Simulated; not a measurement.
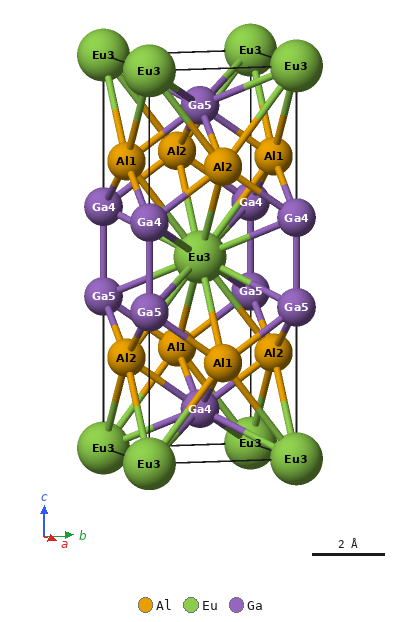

The input geometry (ball-and-stick view of the cell 2 times as large as that of the calculation, set on its symmetry axes, seen slightly off an axis; atoms are numbered from 1 in the order of the input). An atom can appear more than once, as a periodic image.

# Geometry relaxation, with input and output: EuAl2Ga2 (part 1 of 2)

EuAl2Ga2 (I4/mmm, 5 atoms in the cell), computed with DFT PBEsol, scalar-relativistic, plane waves, PAW, spin-polarised.

The structure derives from a Materials Project entry. Figures and captions count atoms from 1; the log counts them from 0 in places.

Input file:
```yaml
crystal:
  lattice:
    - [-2.14324894, 2.14324894, 5.49881354]
    - [2.14324894, -2.14324894, 5.49881354]
    - [2.14324894, 2.14324894, -5.49881354]
  atoms:
    - { symbol: Al, position: [0.75, 0.25, 0.5] }
    - { symbol: Al, position: [0.25, 0.75, 0.5] }
    - { symbol: Eu, position: [0.0, 0.0, 0.0], spin: 7.43 }
    - { symbol: Ga, position: [0.61412168, 0.61412168, 0.0] }
    - { symbol: Ga, position: [0.38587832, 0.38587832, 0.0] }
basis:
  ecutwfc: 420
kpoints:
  mp_grid: { grid: [10, 10, 10] }
hamiltonian:
  xc: pbesol
scf:
  occupations: { method: gaussian, width: 0.05 }
  lower_state_search: "off"
output:
  forces: true
  stress: true
  eigenvalues: true
  populations: true
  hubbard: { sites: [{ species: Eu, l: f }] }
  write_density: true
  write_potential: true
  elf: true
  volumetric_format: npy
magnetization:
  spin_polarized: true
relax:
  adjacent_minimum: "off"
  f_tol: 0.005
  max_steps: 80
  cell: { stress_tol: 0.05 }
```

Hardware: 8 threads of Intel Xeon (Granite Rapids), 32 GiB of memory available, shared host.

Command:
```bash
dft run input.yaml --threads 8 --pin off --max-ram 14336MiB --backend cpu --events-out ev --progress --plain --runs-dir out
```

Log:
```
Eu: projections on atomic orbitals take those of the free atom [Kr 4d10] 4f7 5s2 5p6 5d0 6s2, of charge +0.00 (hamiltonian.pseudopotentials.projection_atoms); the dataset's partial waves leave at most 1.0e-3 of an orbital's norm unspanned inside its sphere
Engine: dft, x86_64-unknown-linux-gnu
Pseudopotentials: kind: paw
Pseudopotential: Al, paw, valence charge 3, recommended cutoff 420 eV (normal), Al.paw
Pseudopotential: Eu, paw, valence charge 17, recommended cutoff 420 eV (normal), Eu.paw
Pseudopotential: Ga, paw, valence charge 13, recommended cutoff 420 eV (normal), Ga.paw
Functional definition: PBEsol
  exchange = pbesol_x
  correlation = pbesol_c
Crystal: 5 atoms, lattice volume = 101.036 Å³
Basis set: ecut = 420 eV, 2003 PW (Γ), exchange–correlation on 90×90×90 points (8 copies of the dense FFT grid, shifted against one another)
Bands: 34, of which v1, the nominal top of the filled ones, is band 25 counted from 1 (24 counted from 0)
Symmetry: 16 space group operations
Space group: I4/mmm (ITA 139), of the structure as read, at distance tolerance 4.7e-5 Å
Magnetic group: BNS 139.531 (UNI 1191), of the structure as read, at distance tolerance 4.7e-5 Å
k-points: 102 of 1000
Non-local potential: Al, projectors of the file, l = 0: 2, l = 1: 2, l = 2: 1
Non-local potential: Eu, projectors of the file, l = 0: 3, l = 1: 2, l = 2: 2, l = 3: 3
Non-local potential: Ga, projectors of the file, l = 0: 2, l = 1: 2, l = 2: 3, l = 3: 1
PAW form: soft (Blöchl's): semilocal exchange-correlation on the pseudo side does not see the compensation charge
PAW frozen core: Al, regenerated for the run's functional, and the local potential with it (the file was generated under x = pbe(κ = 0.804, μ = 0.2195149727645171), c = pbe(β = 0.06672455060314922))
PAW frozen core: Eu, regenerated for the run's functional, and the local potential with it (the file was generated under x = pbe(κ = 0.804, μ = 0.2195149727645171), c = pbe(β = 0.06672455060314922))
PAW frozen core: Ga, regenerated for the run's functional, and the local potential with it (the file was generated under x = pbe(κ = 0.804, μ = 0.2195149727645171), c = pbe(β = 0.06672455060314922))
PAW one-centre angular grid: Al, 110 points (default); XC on 64 Gauss nodes
PAW one-centre angular grid: Eu, 590 points (default); XC on 64 Gauss nodes
PAW one-centre angular grid: Ga, 590 points (default); XC on 64 Gauss nodes
Initial density: superposition of atomic densities (chi_scale 0.1, normalization cell)
Starting moments: Σ|m| = 7.43 μB on 1 of 5 sites
Initial wavefunctions: pseudopotential atomic-orbital guess
Functional: x = pbesol(κ = 0.804, μ = 0.12345679012345678), c = pbesol(β = 0.046)
SCF iter   1: F=—  HF=-17200.314237 eV  |F-HF|=—  |Δ(HF+E_count)|=         —  Δρ=1.91e-1 (↑1.91e-1 ↓1.46e-1)  dr2=2.88e0  dr2_m=2.61e1  M=7.357 μB ∫|m|=7.562 μB  β_m=1.00  ethr=3.10e-3  ⟨swp⟩=6.7  Hψ=31978  notcnv=0
preconditioner: auto → Kerker (q_TF=auto, 2.418 Å⁻¹)  [metal: Δε(μ)=0.004 eV  Ē_g=11.997 eV  σ=0.050 eV  W_gap=0.04  n_scr=32 (ndim 8)  ℏωp=25.3 eV  f_vac=0.000  D(μ)=1.78/eV (n_scr^D=10)]
spin=Collinear: Kerker preconditioning applied to the charge; magnetization (m = ρ↑ − ρ↓) channel mixes plain (no charge-response kernel on spin).
SCF iter   2: F=—  HF=-17193.976235 eV  |F-HF|=—  |Δ(HF+E_count)|=    6.34e0  Δρ=1.96e-2 (↑1.96e-2 ↓1.78e-2)  dr2=3.76e-1  dr2_m=2.20e-1  M=7.028 μB ∫|m|=7.229 μB  β_m=1.00  ethr=3.10e-3  ⟨swp⟩=3.1  Hψ=18925  notcnv=0  defer=307
SCF iter   3: F=—  HF=-17197.402318 eV  |F-HF|=—  |Δ(HF+E_count)|=    3.43e0  Δρ=1.32e-2 (↑1.32e-2 ↓7.97e-3)  dr2=3.58e-1  dr2_m=1.77e-2  M=7.023 μB ∫|m|=7.207 μB  β_m=1.00  ethr=7.68e-4  ⟨swp⟩=2.4  Hψ=12532  notcnv=0  defer=309
SCF iter   4: F=—  HF=-17199.407837 eV  |F-HF|=—  |Δ(HF+E_count)|=    2.01e0  Δρ=7.10e-2 (↑7.10e-2 ↓3.96e-3)  dr2=5.10e0  dr2_m=1.21e0  M=6.356 μB ∫|m|=6.530 μB  β_m=0.30  ethr=7.30e-4  ⟨swp⟩=3.8  Hψ=18593  notcnv=0  defer=347
SCF iter   5: F=—  HF=-17200.987082 eV  |F-HF|=—  |Δ(HF+E_count)|=    1.58e0  Δρ=8.73e-3 (↑8.73e-3 ↓4.93e-3)  dr2=2.62e-2  dr2_m=3.94e-2  M=6.976 μB ∫|m|=7.130 μB  β_m=1.00  ethr=7.30e-4  ⟨swp⟩=3.1  Hψ=14230  notcnv=0  defer=323
SCF iter   6: F=—  HF=-17201.537618 eV  |F-HF|=—  |Δ(HF+E_count)|=   5.51e-1  Δρ=1.09e-2 (↑1.09e-2 ↓2.03e-3)  dr2=1.49e-1  dr2_m=2.07e-2  M=7.019 μB ∫|m|=7.175 μB  β_m=1.00  ethr=5.35e-5  ⟨swp⟩=2.1  Hψ=13690  notcnv=0  defer=305
SCF iter   7: F=—  HF=-17201.923066 eV  |F-HF|=—  |Δ(HF+E_count)|=   3.85e-1  Δρ=3.16e-3 (↑3.16e-3 ↓1.75e-3)  dr2=1.82e-2  dr2_m=1.49e-3  M=6.978 μB ∫|m|=7.125 μB  β_m=1.00  ethr=5.35e-5  ⟨swp⟩=3.0  Hψ=14556  notcnv=0  defer=304
SCF iter   8: F=—  HF=-17202.076664 eV  |F-HF|=—  |Δ(HF+E_count)|=   1.54e-1  Δρ=1.58e-3 (↑1.58e-3 ↓8.49e-4)  dr2=4.27e-3  dr2_m=4.17e-4  M=6.972 μB ∫|m|=7.116 μB  β_m=0.30  ethr=3.71e-5  ⟨swp⟩=2.4  Hψ=12163  notcnv=0  defer=299
Mixer restart at iter 8: flushing history
spin-set hold released at iteration 8 (site moments contracting): the magnetisation degrees of freedom join the quasi-Newton model from the next iteration; the mixer history was flushed
SCF iter   9: F=—  HF=-17202.135313 eV  |F-HF|=—  |Δ(HF+E_count)|=   5.86e-2  Δρ=1.10e-3 (↑1.10e-3 ↓8.56e-4)  dr2=7.72e-5  dr2_m=8.78e-4  M=6.961 μB ∫|m|=7.103 μB  β_m=0.53  ethr=8.72e-6  ⟨swp⟩=2.5  Hψ=13004  notcnv=0  defer=307
SCF iter  10: F=—  HF=-17202.199062 eV  |F-HF|=—  |Δ(HF+E_count)|=   6.37e-2  Δρ=7.43e-3 (↑7.43e-3 ↓6.91e-4)  dr2=6.23e-2  dr2_m=1.12e-2  M=7.005 μB ∫|m|=7.153 μB  β_m=0.53  ethr=1.57e-7  ⟨swp⟩=3.5  Hψ=19342  notcnv=0  defer=309
SCF iter  11: F=—  HF=-17202.194019 eV  |F-HF|=—  |Δ(HF+E_count)|=   5.04e-3  Δρ=1.28e-3 (↑1.28e-3 ↓3.65e-4)  dr2=8.26e-4  dr2_m=6.19e-4  M=6.962 μB ∫|m|=7.102 μB  β_m=0.77  ethr=1.57e-7  ⟨swp⟩=3.3  Hψ=18003  notcnv=0  defer=313
SCF iter  12: F=—  HF=-17202.194097 eV  |F-HF|=—  |Δ(HF+E_count)|=   7.77e-5  Δρ=8.39e-4 (↑8.39e-4 ↓8.26e-5)  dr2=5.80e-4  dr2_m=1.92e-4  M=6.963 μB ∫|m|=7.104 μB  β_m=0.88  ethr=1.57e-7  ⟨swp⟩=2.0  Hψ=11187  notcnv=0  defer=319
SCF iter  13: F=—  HF=-17202.194051 eV  |F-HF|=—  |Δ(HF+E_count)|=   4.56e-5  Δρ=4.89e-5 (↑4.89e-5 ↓1.73e-5)  dr2=2.30e-6  dr2_m=6.33e-7  M=6.967 μB ∫|m|=7.109 μB  β_m=0.71  ethr=1.57e-7  ⟨swp⟩=2.4  Hψ=12378  notcnv=0  defer=319
SCF iter  14: F=—  HF=-17202.194051 eV  |F-HF|=—  |Δ(HF+E_count)|=   3.37e-8  Δρ=5.40e-5 (↑5.40e-5 ↓6.92e-6)  dr2=2.70e-6  dr2_m=7.28e-7  M=6.967 μB ∫|m|=7.110 μB  β_m=0.85  ethr=4.69e-9  ⟨swp⟩=2.0  Hψ=9218  notcnv=0  defer=319
SCF iter  15: F=—  HF=-17202.194051 eV  |F-HF|=—  |Δ(HF+E_count)|=   1.45e-8  Δρ=2.61e-5 (↑2.61e-5 ↓4.02e-6)  dr2=8.36e-7  dr2_m=1.41e-7  M=6.967 μB ∫|m|=7.110 μB  β_m=0.93  ethr=4.69e-9  ⟨swp⟩=1.0  Hψ=6653  notcnv=0  defer=319
iter 16 did not close the SCF: its close was put off until two iterations running show no level that it waits for move by more than its bar (scf_convergence_deferred on its scf_iter line)
SCF iter  16: F=-17202.194051 eV  HF=-17202.194051 eV  |F-HF|=3.11e-9  |Δ(HF+E_count)|=   5.04e-8  Δρ=2.55e-6 (↑2.55e-6 ↓8.46e-7)  dr2=6.75e-9  dr2_m=1.47e-9  M=6.967 μB ∫|m|=7.109 μB  β_m=0.96  ethr=2.04e-10  ⟨swp⟩=15.1  Hψ=53760  notcnv=0
iter 17 did not close the SCF: its close was put off until two iterations running show no level that it waits for move by more than its bar (scf_convergence_deferred on its scf_iter line)
SCF iter  17: F=-17202.194051 eV  HF=-17202.194051 eV  |F-HF|=6.18e-11  |Δ(HF+E_count)|=  9.46e-10  Δρ=2.95e-7 (↑2.95e-7 ↓2.86e-7)  dr2=2.98e-10  dr2_m=2.39e-11  M=6.967 μB ∫|m|=7.109 μB  β_m=0.98  ethr=1.38e-11  ⟨swp⟩=6.0  Hψ=38803  notcnv=0
SCF iter  18: F=-17202.194051 eV  HF=-17202.194051 eV  |F-HF|=7.28e-12  |Δ(HF+E_count)|=  1.02e-10  Δρ=9.13e-8 (↑9.13e-8 ↓4.01e-8)  dr2=1.22e-11  dr2_m=1.73e-12  M=6.967 μB ∫|m|=7.109 μB  ethr=1.00e-12  ⟨swp⟩=5.1  Hψ=34616  notcnv=0
SCF 1 converged in 18 iterations: F = -17202.194051 eV  dr2 = 1.22e-11
  greatest PAW one-centre occupation: 1.000 electrons in one spin orbital (limit 2), on the Eu atom at site 2 (counted from 0), in its partial waves of l = 0
relax step   1: F+E_penalty+E_count = -17202.19405132 eV  Δ(F+E_penalty+E_count) = +0.000e0 eV  max|allowed force component| = 1.427e-1 eV/Å  Δτ_max = 0.0000 Å  P = -2.391 GPa  Ω = 101.036 Å³  (18 SCF iters, accepted)
Crystal: 5 atoms, lattice volume = 97.238 Å³
Basis set: ecut = 420 eV, 1903 PW (Γ), exchange–correlation on 90×90×90 points (8 copies of the dense FFT grid, shifted against one another)
Initial density: handed on by an earlier stage of this run
Starting moments: Σ|m| = 7.43 μB on 1 of 5 sites; this step starts from the density that it was given
Initial wavefunctions: those handed on with the density
iter 1 solved again at ethr=2.00e-5 eV; its pass at ethr=3.10e-3 eV (dr2=9.79e-3 eV) is discarded
SCF iter   1: F=—  HF=-17202.221613 eV  |F-HF|=—  |Δ(HF+E_count)|=         —  Δρ=4.08e-3 (↑2.86e-3 ↓4.08e-3)  dr2=9.87e-3  dr2_m=8.38e-3  M=6.974 μB ∫|m|=7.108 μB  β_m=0.30  ethr=2.00e-5  ⟨swp⟩=1.5  Hψ=38046  notcnv=0
preconditioner: auto → Kerker (q_TF=auto, 2.434 Å⁻¹)  [metal: Δε(μ)=0.013 eV  Ē_g=13.188 eV  σ=0.050 eV  W_gap=0.14  n_scr=32 (ndim 8)  ℏωp=25.8 eV  f_vac=0.000  D(μ)=2.06/eV (n_scr^D=10)]
spin=Collinear: Kerker preconditioning applied to the charge; magnetization (m = ρ↑ − ρ↓) channel mixes plain (no charge-response kernel on spin).
SCF iter   2: F=—  HF=-17202.224558 eV  |F-HF|=—  |Δ(HF+E_count)|=   2.95e-3  Δρ=4.42e-3 (↑4.42e-3 ↓2.96e-3)  dr2=1.06e-2  dr2_m=1.16e-2  M=6.995 μB ∫|m|=7.131 μB  β_m=0.35  ethr=2.00e-5  ⟨swp⟩=2.2  Hψ=11319  notcnv=0
SCF iter   3: F=—  HF=-17202.226282 eV  |F-HF|=—  |Δ(HF+E_count)|=   1.72e-3  Δρ=2.14e-3 (↑1.87e-3 ↓2.14e-3)  dr2=6.75e-3  dr2_m=1.62e-3  M=6.967 μB ∫|m|=7.101 μB  β_m=0.19  ethr=2.00e-5  ⟨swp⟩=2.2  Hψ=11385  notcnv=0
SCF iter   4: F=—  HF=-17202.227072 eV  |F-HF|=—  |Δ(HF+E_count)|=   7.90e-4  Δρ=1.04e-3 (↑8.62e-4 ↓1.04e-3)  dr2=9.84e-4  dr2_m=7.12e-4  M=6.976 μB ∫|m|=7.112 μB  β_m=0.36  ethr=1.38e-5  ⟨swp⟩=2.0  Hψ=10832  notcnv=0  defer=1
SCF iter   5: F=—  HF=-17202.227391 eV  |F-HF|=—  |Δ(HF+E_count)|=   3.20e-4  Δρ=1.93e-4 (↑1.93e-4 ↓1.32e-4)  dr2=9.18e-5  dr2_m=1.13e-5  M=6.971 μB ∫|m|=7.108 μB  β_m=0.63  ethr=2.01e-6  ⟨swp⟩=2.0  Hψ=11755  notcnv=0  defer=1
SCF iter   6: F=—  HF=-17202.227352 eV  |F-HF|=—  |Δ(HF+E_count)|=   3.92e-5  Δρ=1.21e-4 (↑1.21e-4 ↓4.65e-5)  dr2=2.36e-5  dr2_m=2.54e-6  M=6.971 μB ∫|m|=7.107 μB  β_m=0.64  ethr=1.87e-7  ⟨swp⟩=2.7  Hψ=11493  notcnv=0  defer=1
SCF iter   7: F=—  HF=-17202.227350 eV  |F-HF|=—  |Δ(HF+E_count)|=   1.73e-6  Δρ=6.93e-5 (↑6.93e-5 ↓1.67e-5)  dr2=6.77e-6  dr2_m=9.00e-7  M=6.971 μB ∫|m|=7.107 μB  β_m=0.81  ethr=4.81e-8  ⟨swp⟩=1.6  Hψ=9505  notcnv=0  defer=1
iter 8 did not close the SCF: its close was put off until two iterations running show no level that it waits for move by more than its bar (scf_convergence_deferred on its scf_iter line)
SCF iter   8: F=-17202.227350 eV  HF=-17202.227350 eV  |F-HF|=2.70e-8  |Δ(HF+E_count)|=   5.17e-7  Δρ=1.06e-5 (↑1.06e-5 ↓3.20e-6)  dr2=7.44e-8  dr2_m=3.27e-8  M=6.970 μB ∫|m|=7.106 μB  β_m=0.90  ethr=1.02e-9  ⟨swp⟩=9.6  Hψ=53277  notcnv=0
iter 9 did not close the SCF: its close was put off until two iterations running show no level that it waits for move by more than its bar (scf_convergence_deferred on its scf_iter line)
SCF iter   9: F=-17202.227350 eV  HF=-17202.227350 eV  |F-HF|=2.13e-7  |Δ(HF+E_count)|=   2.96e-8  Δρ=1.49e-5 (↑1.49e-5 ↓1.28e-6)  dr2=2.06e-7  dr2_m=5.03e-8  M=6.970 μB ∫|m|=7.106 μB  β_m=0.95  ethr=1.52e-10  ⟨swp⟩=6.5  Hψ=43723  notcnv=0
SCF iter  10: F=-17202.227350 eV  HF=-17202.227350 eV  |F-HF|=7.42e-10  |Δ(HF+E_count)|=   1.80e-8  Δρ=1.31e-6 (↑1.31e-6 ↓3.66e-7)  dr2=1.83e-9  dr2_m=3.93e-10  M=6.970 μB ∫|m|=7.106 μB  ethr=1.52e-10  ⟨swp⟩=6.7  Hψ=42696  notcnv=0
SCF 2 converged in 10 iterations: F = -17202.227350 eV  dr2 = 1.83e-9
relax step   2: F+E_penalty+E_count = -17202.22734986 eV  Δ(F+E_penalty+E_count) = -3.330e-2 eV  max|allowed force component| = 5.072e-2 eV/Å  Δτ_max = 0.0159 Å  P = -0.071 GPa  Ω = 97.238 Å³  energy of the carried Pulay correction = +1.337e-3 eV  (10 SCF iters, dr2 threshold 5.00e-7 eV, accepted)
Crystal: 5 atoms, lattice volume = 97.149 Å³
iter 1 solved again at ethr=1.20e-7 eV; its pass at ethr=3.10e-3 eV (dr2=5.89e-5 eV) is discarded
SCF iter   1: F=—  HF=-17202.227855 eV  |F-HF|=—  |Δ(HF+E_count)|=         —  Δρ=4.39e-4 (↑4.39e-4 ↓4.11e-4)  dr2=6.47e-5  dr2_m=1.53e-4  M=6.969 μB ∫|m|=7.106 μB  β_m=0.30  ethr=1.20e-7  ⟨swp⟩=3.0  Hψ=40754  notcnv=0
preconditioner: auto → Kerker (q_TF=auto, 2.434 Å⁻¹)  [metal: Δε(μ)=0.009 eV  Ē_g=13.214 eV  σ=0.050 eV  W_gap=0.11  n_scr=32 (ndim 8)  ℏωp=25.8 eV  f_vac=0.000  D(μ)=1.95/eV (n_scr^D=10)]
spin=Collinear: Kerker preconditioning applied to the charge; magnetization (m = ρ↑ − ρ↓) channel mixes plain (no charge-response kernel on spin).
SCF iter   2: F=—  HF=-17202.227895 eV  |F-HF|=—  |Δ(HF+E_count)|=   3.97e-5  Δρ=3.04e-4 (↑3.04e-4 ↓2.98e-4)  dr2=3.39e-5  dr2_m=7.60e-5  M=6.968 μB ∫|m|=7.105 μB  β_m=0.62  ethr=1.20e-7  ⟨swp⟩=1.9  Hψ=7119  notcnv=0
SCF iter   3: F=—  HF=-17202.227973 eV  |F-HF|=—  |Δ(HF+E_count)|=   7.75e-5  Δρ=6.12e-4 (↑6.12e-4 ↓5.63e-5)  dr2=3.59e-4  dr2_m=8.73e-5  M=6.971 μB ∫|m|=7.109 μB  β_m=0.38  ethr=6.93e-8  ⟨swp⟩=2.0  Hψ=12421  notcnv=0  recentre
SCF iter   4: F=—  HF=-17202.227938 eV  |F-HF|=—  |Δ(HF+E_count)|=   3.49e-5  Δρ=2.62e-5 (↑2.08e-5 ↓2.62e-5)  dr2=1.68e-6  dr2_m=2.93e-7  M=6.967 μB ∫|m|=7.105 μB  β_m=0.54  ethr=6.93e-8  ⟨swp⟩=2.0  Hψ=12442  notcnv=0
SCF iter   5: F=-17202.227938 eV  HF=-17202.227938 eV  |F-HF|=1.74e-7  |Δ(HF+E_count)|=   6.14e-8  Δρ=7.91e-6 (↑7.91e-6 ↓7.53e-6)  dr2=2.76e-7  dr2_m=1.50e-8  M=6.967 μB ∫|m|=7.105 μB  ethr=7.13e-10  ⟨swp⟩=9.0  Hψ=54353  notcnv=0
SCF 3 converged in 5 iterations: F = -17202.227938 eV  dr2 = 2.76e-7
relax step   3: F+E_penalty+E_count = -17202.22793777 eV  Δ(F+E_penalty+E_count) = -5.879e-4 eV  max|allowed force component| = 1.813e-4 eV/Å  Δτ_max = 0.0019 Å  P = -0.009 GPa  Ω = 97.149 Å³  energy of the carried Pulay correction = +1.369e-3 eV  (5 SCF iters, dr2 threshold 3.49e-7 eV, accepted)
Crystal: 5 atoms, lattice volume = 97.145 Å³
iter 1 solved again at ethr=2.69e-9 eV; its pass at ethr=3.10e-3 eV (dr2=1.32e-6 eV) is discarded
SCF iter   1: F=—  HF=-17202.227951 eV  |F-HF|=—  |Δ(HF+E_count)|=         —  Δρ=1.15e-4 (↑1.15e-4 ↓1.12e-4)  dr2=1.47e-6  dr2_m=1.09e-5  M=6.966 μB ∫|m|=7.104 μB  β_m=0.30  ethr=2.69e-9  ⟨swp⟩=3.3  Hψ=41700  notcnv=0
preconditioner: auto → Kerker (q_TF=auto, 2.434 Å⁻¹)  [metal: Δε(μ)=0.003 eV  Ē_g=13.215 eV  σ=0.050 eV  W_gap=0.04  n_scr=32 (ndim 8)  ℏωp=25.8 eV  f_vac=0.000  D(μ)=1.91/eV (n_scr^D=10)]
spin=Collinear: Kerker preconditioning applied to the charge; magnetization (m = ρ↑ − ρ↓) channel mixes plain (no charge-response kernel on spin).
SCF iter   2: F=—  HF=-17202.227954 eV  |F-HF|=—  |Δ(HF+E_count)|=   3.27e-6  Δρ=8.17e-5 (↑8.17e-5 ↓8.14e-5)  dr2=1.12e-6  dr2_m=5.63e-6  M=6.966 μB ∫|m|=7.104 μB  β_m=0.62  ethr=2.69e-9  ⟨swp⟩=2.0  Hψ=8849  notcnv=0
SCF iter   3: F=—  HF=-17202.227960 eV  |F-HF|=—  |Δ(HF+E_count)|=   5.91e-6  Δρ=1.61e-4 (↑1.61e-4 ↓1.63e-5)  dr2=2.37e-5  dr2_m=5.95e-6  M=6.967 μB ∫|m|=7.105 μB  β_m=0.38  ethr=2.28e-9  ⟨swp⟩=2.0  Hψ=11961  notcnv=0  recentre
SCF iter   4: F=—  HF=-17202.227958 eV  |F-HF|=—  |Δ(HF+E_count)|=   2.31e-6  Δρ=7.50e-6 (↑5.48e-6 ↓7.50e-6)  dr2=5.47e-8  dr2_m=2.44e-8  M=6.966 μB ∫|m|=7.104 μB  β_m=0.70  ethr=2.28e-9  ⟨swp⟩=2.0  Hψ=11681  notcnv=0
SCF iter   5: F=—  HF=-17202.227958 eV  |F-HF|=—  |Δ(HF+E_count)|=   2.83e-8  Δρ=2.51e-6 (↑2.51e-6 ↓1.77e-6)  dr2=1.08e-8  dr2_m=1.39e-9  M=6.966 μB ∫|m|=7.104 μB  β_m=0.85  ethr=1.12e-10  ⟨swp⟩=2.1  Hψ=11266  notcnv=0
SCF iter   6: F=-17202.227958 eV  HF=-17202.227958 eV  |F-HF|=8.22e-10  |Δ(HF+E_count)|=   1.79e-9  Δρ=8.30e-7 (↑8.30e-7 ↓2.38e-7)  dr2=9.46e-10  dr2_m=1.67e-10  M=6.966 μB ∫|m|=7.104 μB  ethr=1.92e-11  ⟨swp⟩=8.5  Hψ=41037  notcnv=0
SCF 4 converged in 6 iterations: F = -17202.227958 eV  dr2 = 9.46e-10
relax step   4: F+E_penalty+E_count = -17202.22795813 eV  Δ(F+E_penalty+E_count) = -2.036e-5 eV  max|allowed force component| = 8.933e-4 eV/Å  Δτ_max = 0.0004 Å  P = -0.001 GPa  Ω = 97.145 Å³  energy of the carried Pulay correction = +1.371e-3 eV  (6 SCF iters, dr2 threshold 9.42e-9 eV, accepted)
Initial wavefunctions: pseudopotential atomic-orbital guess (no wavefunctions were taken with the density)
iter 1 solved again at ethr=8.79e-7 eV; its pass at ethr=3.10e-3 eV (dr2=4.31e-4 eV) is discarded
```

Timing: the PBEsol cell relaxation behind this (5 atoms in its input) took 24 s of wall time on 8 threads of Intel Xeon 6975P-C (Granite Rapids). The machine was shared, so the time is rough. The program was a development build.
